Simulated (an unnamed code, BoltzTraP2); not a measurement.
**Band extrema and thermoelectric coefficients of Zn2SeS**

Wanted: the gap, valleys, effective masses and constant-relaxation-time transport of Zn2SeS.

Calculated with the unnamed code; DFT PBEsol+D4, scalar-relativistic, plane waves, PAW.

## (1) The starting structure

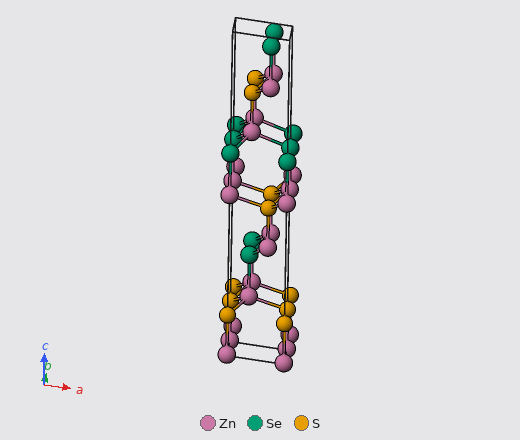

Start, viewed slightly off an axis; zinc pink, selenium teal, sulfur orange. 1×2×1 cells are drawn. This picture shows the conventional cell, with its axes. Some periodic images of atoms are drawn too.

As a file:

```cif
data_structure
_symmetry_space_group_name_H-M 'R3m:H'
_symmetry_Int_Tables_number 160
_cell_length_a 3.9075
_cell_length_b 3.9075
_cell_length_c 19.1510
_cell_angle_alpha 90.000
_cell_angle_beta 90.000
_cell_angle_gamma 120.000
_cell_volume 253.23
loop_
_atom_site_label
_atom_site_type_symbol
_atom_site_symmetry_multiplicity
_atom_site_Wyckoff_symbol
_atom_site_fract_x
_atom_site_fract_y
_atom_site_fract_z
_atom_site_occupancy
Zn1 Zn 3 a 0.00000 0.00000 0.00374 1
Zn2 Zn 3 a 0.33333 0.66667 0.16304 1
Se1 Se 3 a 0.33333 0.66667 0.29119 1
S1 S 3 a 0.00000 0.00000 0.12535 1
```

## (2) A first look on a coarse mesh

A cheap first run: it tells metal from semiconductor and sets the mesh and the occupations of what follows.

Input file input.yaml:

```yaml
crystal:
  lattice:
    - [1.95375, 1.127998, 6.383653]
    - [-1.95375, 1.127998, 6.383653]
    - [0.0, -2.255996, 6.383653]
  atoms:
    - { symbol: Zn, position: [0.003744, 0.003744, 0.003744] }
    - { symbol: Zn, position: [0.496377, 0.496377, 0.496377] }
    - { symbol: Se, position: [0.624527, 0.624527, 0.624527] }
    - { symbol: S, position: [0.125351, 0.125351, 0.125351] }
kpoints:
  mp_grid: { grid: [6, 6, 6] }
hamiltonian:
  xc: pbesol
  dispersion: d4
scf:
  occupations: { method: gaussian, width: 0.1 }
output:
  forces: true
  stress: true
  eigenvalues: true
```

On the command line:

```sh
dft run input.yaml --threads 2 --pin off --max-ram 5120MiB --backend cpu --events-out ev --progress --plain --runs-dir out
```

Numbers of over 12 decimals in the logs are rounded to 6 here.

The program printed:

```text
basis.fft_grid_basis auto: the FFT boxes are laid along the combinations [[1, 0, -1], [0, 1, -1], [0, 0, 1]] of the cell's own vectors, 3.907, 3.907 and 6.771 Å long. The dense box has 27×27×48 points. Along the cell's own vectors, as sized, it would have 48×48×48, 3.16 times as many. Of the 6 symmetry operations that the crystal satisfies within crystal.symmetry.tolerance (time reversal apart; of a slab, those that  [...]
Engine: dft, x86_64-unknown-linux-gnu
Pseudopotentials: kind: paw
Pseudopotential: Zn, paw, valence charge 12, recommended cutoff 420 eV (normal), Zn.paw
Pseudopotential: Se, paw, valence charge 16, recommended cutoff 420 eV (normal), Se.paw
Pseudopotential: S, paw, valence charge 6, recommended cutoff 420 eV (normal), S.paw
Functional definition: PBEsol
  exchange = pbesol_x
  correlation = pbesol_c
Crystal: 4 atoms, lattice volume = 84.411 Å³
Basis set: ecut = 420 eV, 1701 PW (Γ), FFT grids on a1−a3, a2−a3, a3, exchange–correlation on 54×54×96 points (8 copies of the dense FFT grid, shifted against one another)
Bands: 28, of which v1, the nominal top of the filled ones, is band 23 counted from 1 (22 counted from 0)
Symmetry: 6 space group operations
Space group: R3m (ITA 160), of the structure as read, at distance tolerance 4.4e-5 Å
k-points: 32 of 216 (time reversal used)
Non-local potential: Zn, projectors of the file, l = 0: 2, l = 1: 2, l = 2: 3, l = 3: 1
Non-local potential: Se, projectors of the file, l = 0: 2, l = 1: 2, l = 2: 3, l = 3: 1
Non-local potential: S, projectors of the file, l = 0: 2, l = 1: 2, l = 2: 2
PAW form: soft (Blöchl's): semilocal exchange-correlation on the pseudo side does not see the compensation charge
PAW frozen core: Zn, regenerated for the run's functional, and the local potential with it (the file was generated under x = pbe(κ = 0.804, μ = 0.219515), c = pbe(β = 0.066725))
PAW frozen core: Se, regenerated for the run's functional, and the local potential with it (the file was generated under x = pbe(κ = 0.804, μ = 0.219515), c = pbe(β = 0.066725))
PAW frozen core: S, regenerated for the run's functional, and the local potential with it (the file was generated under x = pbe(κ = 0.804, μ = 0.219515), c = pbe(β = 0.066725))
PAW one-centre angular grid: Zn, 590 points (default); XC on 64 Gauss nodes
PAW one-centre angular grid: Se, 590 points (default); XC on 64 Gauss nodes
PAW one-centre angular grid: S, 110 points (default); XC on 64 Gauss nodes
Initial density: superposition of atomic densities (neutral atoms: chi_scale 0, normalization atom), corrected by the library's trained network
Initial wavefunctions: pseudopotential atomic-orbital guess
Functional: x = pbesol(κ = 0.804, μ = 0.123457), c = pbesol(β = 0.046)
SCF iter   1: F=—  HF=-12874.565467 eV  |F-HF|=—  |Δ(HF+E_count)|=         —  Δρ=4.71e-3  dr2=2.17e-2  ethr=1.77e-3  ⟨swp⟩=5.3  Hψ=3980  notcnv=0
preconditioner: auto → Resta (q_TF=auto, 2.466 Å⁻¹)  ε∞=6.0  [insulator: Δε(μ)=1.351 eV  Ē_g=10.815 eV  σ=0.100 eV  W_gap=1.00  n_scr=22 (ndim 8)  ℏωp=24.2 eV  f_vac=0.070  D(μ)=0.00/eV (n_scr^D=0)  ε∞_Penn≈6.0]
SCF iter   2: F=—  HF=-12874.559234 eV  |F-HF|=—  |Δ(HF+E_count)|=   6.23e-3  Δρ=1.71e-3  dr2=4.57e-3  ethr=4.73e-5  ⟨swp⟩=2.0  Hψ=1555  notcnv=0
SCF iter   3: F=—  HF=-12874.558381 eV  |F-HF|=—  |Δ(HF+E_count)|=   8.53e-4  Δρ=1.33e-3  dr2=1.10e-3  ethr=9.93e-6  ⟨swp⟩=2.0  Hψ=1408  notcnv=0
automatic band count: iteration 3 solves 27 bands in place of 28: the levels show a gap, and the empty bands left out lie too high to hold charge; the band table lists the bands solved (type scf.n_extra_bands for more)
SCF iter   4: F=—  HF=-12874.558016 eV  |F-HF|=—  |Δ(HF+E_count)|=   3.65e-4  Δρ=3.78e-4  dr2=1.39e-4  ethr=2.39e-6  ⟨swp⟩=2.0  Hψ=1317  notcnv=0
SCF iter   5: F=—  HF=-12874.558073 eV  |F-HF|=—  |Δ(HF+E_count)|=   5.75e-5  Δρ=1.02e-4  dr2=1.33e-5  ethr=3.02e-7  ⟨swp⟩=2.9  Hψ=1404  notcnv=0
SCF iter   6: F=—  HF=-12874.558096 eV  |F-HF|=—  |Δ(HF+E_count)|=   2.28e-5  Δρ=4.44e-5  dr2=1.43e-6  ethr=2.90e-8  ⟨swp⟩=2.0  Hψ=1442  notcnv=0
SCF iter   7: F=—  HF=-12874.558098 eV  |F-HF|=—  |Δ(HF+E_count)|=   1.63e-6  Δρ=3.86e-5  dr2=7.46e-7  ethr=3.10e-9  ⟨swp⟩=2.0  Hψ=1600  notcnv=0
SCF iter   8: F=-12874.558098 eV  HF=-12874.558098 eV  |F-HF|=7.12e-8  |Δ(HF+E_count)|=   3.26e-7  Δρ=7.43e-6  dr2=3.99e-8  ethr=2.17e-10  ⟨swp⟩=3.1  Hψ=3847  notcnv=0
SCF 1 converged in 8 iterations: F = -12874.558098 eV  dr2 = 3.99e-8
  greatest PAW one-centre occupation: 1.000 electrons in one spin orbital (limit 2), on the Se atom at site 2 (counted from 0), in its partial waves of l = 2
SCF converged after 8 iterations
Free energy (F): -12874.558098 eV
Harris-Foulkes:  -12874.558098 eV  (|F-HF|=7.12e-8)
Internal energy: -12874.558098 eV  (E = F + TS)
E sigma→0 (E₀):  -12874.558098 eV
Fermi energy:    7.125736 eV
--- Per-component energies (eV) ---
  E_band       = -381.336462
  E_kinetic    = 488.120864
  E_local      = -6655.774484  (includes V_loc(G=0)·N_el)
  E_nonlocal   = 666.730201
  E_hartree    = 2994.934425
  E_xc         = -470.737374
  E_vxc        = -290.436610  (∫ρ·V_xc dr)
  E_paw        = -6034.136646  (= ΣΔE_a)
  E_vpaw       = -579.846953  (= ΣTr[D̂ρ^β])
  E_aug_tail   = -0.001274  (compensation charges beyond the density's cutoff)
  E_ewald      = -3865.636395
  E_disp       = -0.722526  (pairwise vdW)
  E_core_change = 2.665110  (= ΣΔE_core)
  E_smearing   = -0.000000  (= −TS)
  E_closure    = -0.000000  (closes the sum)
  Σ components = -12874.558098   (vs F -12874.558098, Δ=0.00e0)
--- Forces (eV/Å), atoms counted from 1 ---
  atom   1  Zn     0.00000000     0.00000000     0.02011952
  atom   2  Zn     0.00000000     0.00000000    -0.01120240
  atom   3  Se    -0.00000000    -0.00000000    -0.01953305
  atom   4  S     -0.00000000    -0.00000000     0.01063026
  max |Σ_I F_I| component: 1.43e-5 eV/Å
--- Stress (GPa, compression-positive) ---
       -2.442910       0.000000      -0.000000
       -0.000000      -2.442910       0.000000
       -0.000000       0.000000      -2.456846
  P = ⅓ Tr σ = -2.4476 GPa (-24.476 kbar)
--- Band table (eV; the first three rows and the last of 32) ---
  k-point 0: bands = [... 19 lower, 5.2557, 6.2471, 6.4395, 6.4395, 7.8070, 9.1641, 12.2488, 12.2488]
  k-point 1: bands = [... 19 lower, 4.8311, 4.9902, 5.9130, 6.0136, 9.1495, 10.2983, 11.6920, 12.2110]
  k-point 2: bands = [... 19 lower, 3.1313, 4.5355, 4.9936, 5.3037, 10.0459, 10.4856, 11.4580, 12.6060]
  k-point 31: bands = [... 19 lower, 5.4171, 5.4171, 6.1951, 6.1951, 9.0408, 9.5510, 12.6037, 12.7328]
```

The job ended after 2.6 s (2 threads of Intel Xeon Platinum 8488C (Sapphire Rapids), shared host; peak memory 0.42 GiB).

This step gave:

| Property | Result |
| --- | --- |
| free energy | -12874.5581 eV |
| pressure | -2.448 GPa |
| energy per atom | -3218.6395 eV |
| volume per atom | 21.10 Å³ |
| VBM k | 0, 0, 0 |
| CBM k | 0, 0, 0 |
| gap on the ground-state mesh | 1.367 eV |
| direct gap on the ground-state mesh | 1.367 eV |

The cell starts stretched (-2.4 GPa), and the mesh shows a gap of 1.37 eV.

## (3) Relaxation

Gaps and masses hang on the geometry, which is therefore relaxed at this level first.

input.yaml, the sections that differ from step 2:

```yaml
kpoints:
  mp_grid: { grid: [9, 9, 9] }
scf:
  occupations: { method: gaussian, width: 0.02 }
output:
  forces: true
  stress: true
  eigenvalues: true
  write_density: true
  write_potential: true
  elf: true
  volumetric_format: npy
relax:
  adjacent_minimum: "off"
  f_tol: 0.005
  max_steps: 80
  cell: { stress_tol: 0.05 }
# crystal, hamiltonian: as in step 2
```

The program printed:

```text
[...]
Crystal: 4 atoms, lattice volume = 84.411 Å³
Basis set: ecut = 420 eV, 1701 PW (Γ), FFT grids on a1−a2, a2, −a2+a3, exchange–correlation on 54×96×54 points (8 copies of the dense FFT grid, shifted against one another)
Bands: 28, of which v1, the nominal top of the filled ones, is band 23 counted from 1 (22 counted from 0)
Symmetry: 6 space group operations
[...]
k-points: 85 of 729 (time reversal used)
[...]
SCF iter   1: F=—  HF=-12874.570749 eV  |F-HF|=—  |Δ(HF+E_count)|=         —  Δρ=4.78e-3  dr2=2.25e-2  ethr=1.77e-3  ⟨swp⟩=6.2  Hψ=11381  notcnv=0
[...]
SCF iter   8: F=-12874.563165 eV  HF=-12874.563165 eV  |F-HF|=7.08e-8  |Δ(HF+E_count)|=   3.39e-7  Δρ=8.31e-6  dr2=4.83e-8  ethr=2.17e-10  ⟨swp⟩=10.1  Hψ=17943  notcnv=0
SCF 1 converged in 8 iterations: F = -12874.563165 eV  dr2 = 4.83e-8
[...]
relax step   1: F+E_penalty+E_count = -12874.56316479 eV  Δ(F+E_penalty+E_count) = +0.000e0 eV  max|allowed force component| = 1.967e-2 eV/Å  Δτ_max = 0.0000 Å  P = -2.460 GPa  Ω = 84.411 Å³  (8 SCF iters, dr2 threshold 1.00e-7 eV, accepted)
Crystal: 4 atoms, lattice volume = 82.381 Å³
Basis set: ecut = 420 eV, 1617 PW (Γ), FFT grids on a1−a2, a2, −a2+a3, exchange–correlation on 54×96×54 points (8 copies of the dense FFT grid, shifted against one another)
[...]
iter 1 solved again at ethr=1.93e-6 eV; its pass at ethr=3.10e-3 eV (dr2=8.90e-4 eV) is discarded
[...]
SCF iter   6: F=-12874.584908 eV  HF=-12874.584907 eV  |F-HF|=5.98e-8  |Δ(HF+E_count)|=   1.23e-6  Δρ=7.47e-6  dr2=4.63e-8  ethr=8.70e-10  ⟨swp⟩=9.9  Hψ=20744  notcnv=0
SCF 2 converged in 6 iterations: F = -12874.584908 eV  dr2 = 4.63e-8
  Residual-converged pass: ⟨swp⟩=1.1  Hψ=2729  notcnv=0  max |occ|·‖R‖ = 7.1e-9 eV (tolerance 1.0e-8 eV)  dr2=4.63e-8  dr2_onsite=1.20e-8  max |Δocc| = 0.0e0
relax step   2: F+E_penalty+E_count = -12874.58490755 eV  Δ(F+E_penalty+E_count) = -2.174e-2 eV  max|allowed force component| = 4.225e-2 eV/Å  Δτ_max = 0.0039 Å  P = -0.825 GPa  Ω = 82.381 Å³  energy of the carried Pulay correction = +7.123e-4 eV  (6 SCF iters, dr2 threshold 4.00e-7 eV, accepted)
Crystal: 4 atoms, lattice volume = 81.385 Å³
[...]
SCF iter   6: F=-12874.587913 eV  HF=-12874.587913 eV  |F-HF|=7.60e-9  |Δ(HF+E_count)|=   2.46e-7  Δρ=7.90e-6  dr2=6.46e-8  ethr=8.70e-10  ⟨swp⟩=9.5  Hψ=19916  notcnv=0
SCF 3 converged in 6 iterations: F = -12874.587913 eV  dr2 = 6.46e-8
[...]
relax step   3: F+E_penalty+E_count = -12874.58791262 eV  Δ(F+E_penalty+E_count) = -3.005e-3 eV  max|allowed force component| = 6.787e-3 eV/Å  Δτ_max = 0.0049 Å  P = +0.057 GPa  Ω = 81.385 Å³  energy of the carried Pulay correction = +1.068e-3 eV  (6 SCF iters, dr2 threshold 4.00e-7 eV, accepted)
[...]
relax step   4: F+E_penalty+E_count = -12874.58790889 eV  Δ(F+E_penalty+E_count) = +3.739e-6 eV  max|allowed force component| = 1.963e-3 eV/Å  Δτ_max = 0.0006 Å  P = +0.001 GPa  Ω = 81.442 Å³  energy of the carried Pulay correction = +1.048e-3 eV  (6 SCF iters, dr2 threshold 9.34e-9 eV, accepted)
Basis set: ecut = 420 eV, 1617 PW (Γ), FFT grids on a1−a2, a2, −a2+a3, exchange–correlation on 54×90×54 points (8 copies of the dense FFT grid, shifted against one another)
[...]
SCF iter   7: F=-12874.586865 eV  HF=-12874.586865 eV  |F-HF|=4.91e-11  |Δ(HF+E_count)|=  7.82e-11  Δρ=2.41e-7  dr2=3.23e-11  ethr=1.00e-12  ⟨swp⟩=6.0  Hψ=11951  notcnv=0
SCF 5 converged in 7 iterations: F = -12874.586865 eV  dr2 = 3.23e-11
relax step   5: F+E_penalty+E_count = -12874.58686527 eV  Δ(F+E_penalty+E_count) = +1.044e-3 eV  max|allowed force component| = 1.813e-3 eV/Å  Δτ_max = 0.0000 Å  P = -0.000 GPa  Ω = 81.442 Å³  stress off target by 2.32e-3 GPa  SCF on the basis re-selected at this cell (its energy is not comparable with the rows above)  (7 SCF iters)
basis re-selected at this cell: Δ(F+E_penalty+E_count) = +1.044e-3 eV, ΔP = -0.001 GPa vs the last step (what re-selecting the basis moved, of the pressure what is left beyond the Pulay correction that the steps carried, after the strain that the cell walked since its last selection, with what the two solves' SCF thresholds leave and, on support functions, any second-order correction that the steps lacked; it is no measure of the basis error at this ecutwfc). The dense FFT grid was sized anew with the basis: this SCF ran on 27×45×27 points, the steps before it on 27×48×27, so part of this shift can come from that change (see relax.cell in the input reference). [rest of the remark cut]
SCF converged after 7 iterations
Free energy (F): -12874.586865 eV
[...]
Internal energy: -12874.586865 eV  (E = F + TS)
E sigma→0 (E₀):  -12874.586865 eV
Fermi energy:    7.688872 eV
[...]
--- Forces (eV/Å), atoms counted from 1 ---
  atom   1  Zn     0.00000000     0.00000000     0.00042639
  atom   2  Zn     0.00000000     0.00000000    -0.00181341
  atom   3  Se     0.00000000    -0.00000000     0.00104786
  atom   4  S      0.00000000    -0.00000000     0.00033873
  max |Σ_I F_I| component: 4.33e-7 eV/Å
--- Stress (GPa, compression-positive) ---
       -0.001341       0.000000       0.000000
        0.000000      -0.001341      -0.000000
        0.000000      -0.000000       0.002322
  P = ⅓ Tr σ = -0.0001 GPa (-0.001 kbar)
--- Band table (eV; the first three rows and the last of 85) ---
  k-point 0: bands = [... 19 lower, 5.6866, 6.7295, 6.9425, 6.9425, 8.4351, 9.7373, 12.7089, 12.7089, ... 1 higher]
  k-point 1: bands = [... 19 lower, 5.5495, 6.0017, 6.5741, 6.7209, 9.2259, 10.4241, 12.4014, 12.8506, ... 1 higher]
  k-point 2: bands = [... 19 lower, 4.6092, 5.2338, 6.1125, 6.2281, 10.2296, 11.0712, 11.9763, 12.8458, ... 1 higher]
  k-point 84: bands = [... 19 lower, 5.3083, 5.6500, 6.1143, 6.5679, 10.1570, 10.8262, 12.2508, 12.9984, ... 1 higher]
--- Relaxed structure (4 steps of the walk, 4 accepted, 1 SCFs on fresh bases) ---
  F+E_penalty+E_count = -12874.58686527 eV   max|allowed force component| = 1.813e-3 eV/Å   (the final SCF, on the basis selected at the relaxed cell)
  cell:  # Å, volume = 81.4421 Å³
    - [1.929945, 1.114255, 6.312021]
    - [-1.929945, 1.114255, 6.312021]
    - [-2.3666178327979296e-17, -2.228509, 6.312021]
  atoms:
    - { symbol: Zn, position: [0.00400672, 0.00400672, 0.00400672] }
    - { symbol: Zn, position: [0.496177, 0.496177, 0.496177] }
    - { symbol: Se, position: [0.624250, 0.624250, 0.624250] }
    - { symbol: S, position: [0.125565, 0.125565, 0.125565] }
```

Wall time 36 s (2 threads); peak memory 0.55 GiB.

Step by step:

```
step  energy less that of the first step (eV)  largest force component (eV/Å)  pressure (GPa)  volume (Å³)
   1                                   0.0000                          0.0197           -2.46        84.41
   2                                  -0.0217                          0.0422           -0.82        82.38
   3                                  -0.0247                          0.0068            0.06        81.38
   4                                  -0.0247                          0.0020            0.00        81.44
  5*                                  -0.0237                          0.0018            0.00        81.44
```

Relaxation steps marked * repeat the geometry before them on a plane-wave basis chosen anew for their cell, so energy and pressure can jump there.

The run keeps the 6 symmetry operations that it works with, so distortions that break them were not tested.

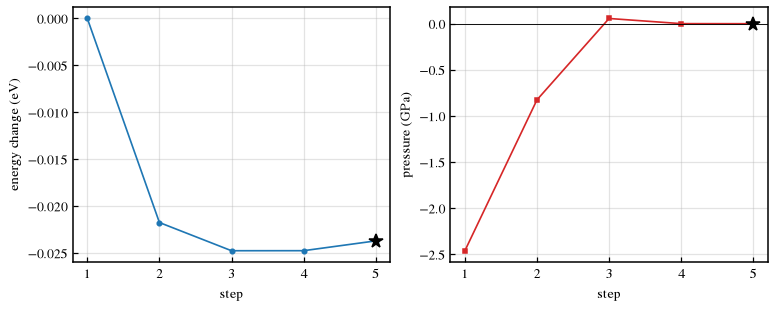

Energy and pressure along the relaxation. Stars mark steps on a basis chosen anew.

```
conventional cell, symmetrised  before   after  change
                         a (Å)   3.907   3.860  -1.2 %
                         b (Å)   3.907   3.860  -1.2 %
                         c (Å)  19.151  18.936  -1.1 %
              volume (Å³/atom)   21.10   20.36  -3.5 %
```

The relaxed structure:

```cif
data_structure
_symmetry_space_group_name_H-M 'P 1'
_symmetry_Int_Tables_number 1
_cell_length_a 6.6939
_cell_length_b 6.6939
_cell_length_c 6.6939
_cell_angle_alpha 33.514
_cell_angle_beta 33.514
_cell_angle_gamma 33.514
_cell_volume 81.44
loop_
_atom_site_label
_atom_site_type_symbol
_atom_site_fract_x
_atom_site_fract_y
_atom_site_fract_z
_atom_site_occupancy
Zn1 Zn 0.00401 0.00401 0.00401 1
Zn2 Zn 0.49618 0.49618 0.49618 1
Se3 Se 0.62425 0.62425 0.62425 1
S4 S 0.12557 0.12557 0.12557 1
```

This step gave:

- free energy: -12874.5869 eV
- pressure: -1.20e-4 GPa
- energy per atom: -3218.6467 eV
- volume per atom: 20.36 Å³
- gap on the ground-state mesh: 1.493 eV
- direct gap on the ground-state mesh: 1.493 eV

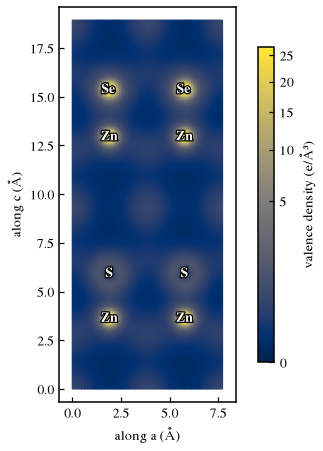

Valence density in the ac plane of the conventional cell at fractional y = 0.000, with atoms of Zn and Se and S within 0.2 Å of it. It is the smooth field of the valence electrons, not physical close to the nuclei. The map starts off the cell's origin, so that atoms lie inside it. The colour scale is stretched toward low values.

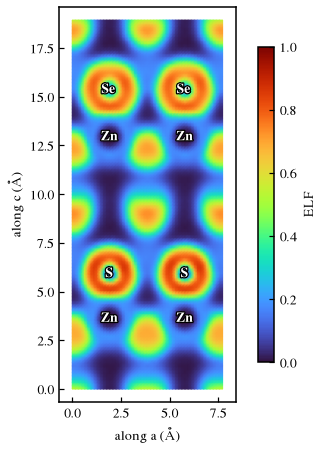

ELF in the ac plane of the conventional cell at fractional y = 0.000, with atoms of Zn and Se and S within 0.2 Å of it. It is the smooth field of the valence electrons, not physical close to the nuclei. The map starts off the cell's origin, so that atoms lie inside it.

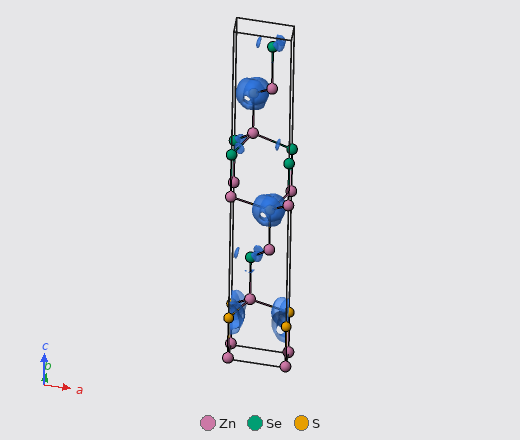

Surface of ELF = 0.8.

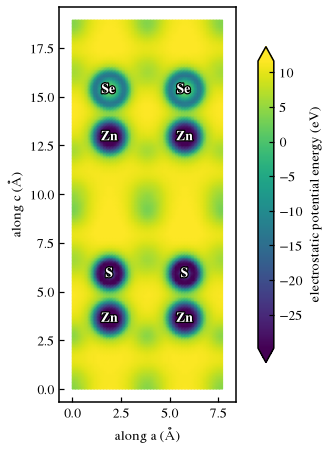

Electrostatic potential energy in the ac plane of the conventional cell at fractional y = 0.000, with atoms of Zn and Se and S within 0.2 Å of it. With pseudopotentials it is smooth inside the atoms' cores, unlike the true potential. The map starts off the cell's origin, so that atoms lie inside it.

The cell shrank by 3.5 % in volume. From the first step to the last the energy fell by 0.024 eV, across changes of basis, and the largest move was 0.005 Å (Se3).

## (4) Tighter thresholds

The runs that follow take small differences, which need a base closer to rest than an ordinary relaxation gives.

Input file input.yaml:

```yaml
crystal:
  lattice:
    - [1.9299454733, 1.1142545385, 6.3120205077]
    - [-1.9299454733, 1.1142545385, 6.3120205077]
    - [0.0, -2.2285090771, 6.3120205077]
  atoms:
    - { symbol: Zn, position: [0.0040067192, 0.0040067192, 0.0040067192] }
    - { symbol: Zn, position: [0.4961771443, 0.4961771443, 0.4961771443] }
    - { symbol: Se, position: [0.6242498033, 0.6242498033, 0.6242498033] }
    - { symbol: S, position: [0.1255653332, 0.1255653332, 0.1255653332] }
kpoints:
  mp_grid: { grid: [9, 9, 9] }
hamiltonian:
  xc: pbesol
  dispersion: d4
scf:
  occupations: { method: fixed }
output:
  forces: true
  stress: true
  eigenvalues: true
relax:
  adjacent_minimum: "off"
  f_tol: 0.001
  max_steps: 60
  cell: { stress_tol: 0.01 }
```

The program printed:

```text
[...]
Crystal: 4 atoms, lattice volume = 81.442 Å³
Basis set: ecut = 420 eV, 1617 PW (Γ), FFT grids on a1−a3, a2−a3, a3, exchange–correlation on 54×54×90 points (8 copies of the dense FFT grid, shifted against one another)
Bands: 28, of which v1, the nominal top of the filled ones, is band 23 counted from 1 (22 counted from 0)
Symmetry: 6 space group operations
[...]
--- Relaxed structure (2 steps of the walk, 2 accepted, 1 SCFs on fresh bases) ---
[...]
cell:  # Å, volume = 81.4422 Å³
    - [1.929957, 1.114261, 6.311954]
    - [-1.929957, 1.114261, 6.311954]
    - [0, -2.228522, 6.311954]
  atoms:
    - { symbol: Zn, position: [0.00400854, 0.00400854, 0.00400854] }
    - { symbol: Zn, position: [0.496171, 0.496171, 0.496171] }
    - { symbol: Se, position: [0.624252, 0.624252, 0.624252] }
    - { symbol: S, position: [0.125567, 0.125567, 0.125567] }
[key lines of the parts left out:]
SCF converged after 7 iterations
Free energy (F): -12874.586865 eV
Fermi energy:    6.942548 eV
P = ⅓ Tr σ = -0.0003 GPa (-0.003 kbar)
```

The job ended after 20 s (2 threads; peak memory 0.53 GiB; 38 s of CPU time).

Little changed from the start: no atom moved by 0.005 Å and no cell edge by 0.1 %.

This step gave:

- pressure: -2.89e-4 GPa
- gap on the ground-state mesh: 1.492 eV
- direct gap on the ground-state mesh: 1.492 eV

(Part 1 of 4 ends here.)

[Launcher and loader lines and one remark on files are left out of these logs.]

[Logs are printed without paths, hosts, clocks, repeated set-up lines and the standing remarks that a program may print on its own settings, such as how far it seeks lower states.]

[Hosts, paths, dates, database ids (printed as entryN), source tags and the programs' standing remarks are cut or masked in the printed files.]
